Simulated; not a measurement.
# SiO2 (P4_2/mnm): pressure against volume, fitted and tested on a withheld row

System: SiO2 (P4_2/mnm), 4 O and 2 Si in the cell. From the study “SiO2 (P4_2/mnm): zone-centre modes under pressure”.

Method: DFT LDA, scalar-relativistic, plane waves, PAW; PAW set soft_1. Settings shared by all rows: cutoff 420 eV. The PAW files were made for PBE; the program adapts parts of them to the functional of the run, but their partial waves stay those of PBE, an approximation that was not tested in this session. Only the zone centre was solved, so an instability at another wavevector cannot show here.

Each row is one cell with its response, relaxed at fixed volume as far as symmetry leaves anything free; energies are extrapolated to zero smearing, and E0 is that at rest; the axis is the Cartesian z axis of the cell; shape and atoms are relaxed in each cell where symmetry leaves them free.

Results; the value marked ? is withheld:

```tsv
volume (Å³/atom)	pressure (GPa)
6.8915	41.82
7.0447	?
7.1978	22.22
7.351	13.95
7.5041	6.56
7.5807	3.18
7.6573	0.00
7.8104	-5.79
7.9636	-10.88
8.1167	-15.28
```

**Question.** What pressure should the row at volume = 7.0447 Å³/atom hold? Fit a suitable law to the other rows.

**Law.** The bulk modulus is B = −dP/d ln V, and it changes with volume, so the pressure is fitted as a parabola in u = ln(V/7.5807). In symbols, P = c0 + c1 u + c2 u², with pressure in GPa.

**Fit.** Least squares on 9 rows gives c0 = 3.1614, c1 = -326.042 and c2 = 830.218.

```tsv
volume (Å³/atom)	u	computed	fit	computed − fit
6.8915	-0.095317	41.82	41.781	0.039
7.1978	-0.05183	22.22	22.290	-0.070
7.351	-0.030769	13.95	13.979	-0.029
7.5041	-0.010156	6.56	6.558	0.002
7.5807	0	3.18	3.161	0.019
7.6573	0.010054	0.00	-0.033	0.033
7.8104	0.029851	-5.79	-5.831	0.041
7.9636	0.049276	-10.88	-10.889	0.009
8.1167	0.068318	-15.28	-15.238	-0.042
```

At V = 7.5807, where u = 0, the slope gives B = −dP/d ln V = 326 GPa. The fit crosses zero pressure at u = 0.00995, V = 7.656 Å³/atom.

**Prediction.** At volume = 7.0447 Å³/atom, u = -0.07333, so the law predicts 31.534 GPa. The computed value is 31.48 GPa, 0.054 below the prediction (0.2 % of it). The row lies between fitted rows, so this is an interpolation. The miss is 1.5 times the rms residual of the fit, 0.037.

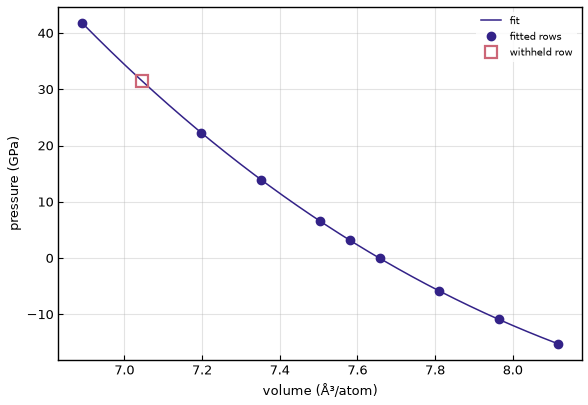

The rows, the fitted law and the withheld row.

Measured cost of this study's runs, whether or not they are used above (LDA, SiO2, 6 atoms, cutoff 420 eV), all on 4 threads of Intel Xeon 6975P-C (Granite Rapids), shared host:

| run | k-mesh | runs | wall time |
| --- | --- | --- | --- |
| cell relaxation | 6×6×8 | 2 | 2.2 to 2.4 s each |
| cell relaxation | 8×8×8 | 10 | 2.4 to 4.7 s each |
| DFPT phonons and Raman tensors | 8×8×8 | 1 | 57 s |
| DFPT phonons | 8×8×8 | 9 | 21 to 28 s each |

[Logs are printed without paths, hosts, clocks, repeated set-up lines and the standing remarks that a program may print on its own settings, such as how far it seeks lower states.]

[Hosts, paths, dates, database ids (printed as entryN), source tags and the programs' standing remarks are cut or masked in the printed files.]
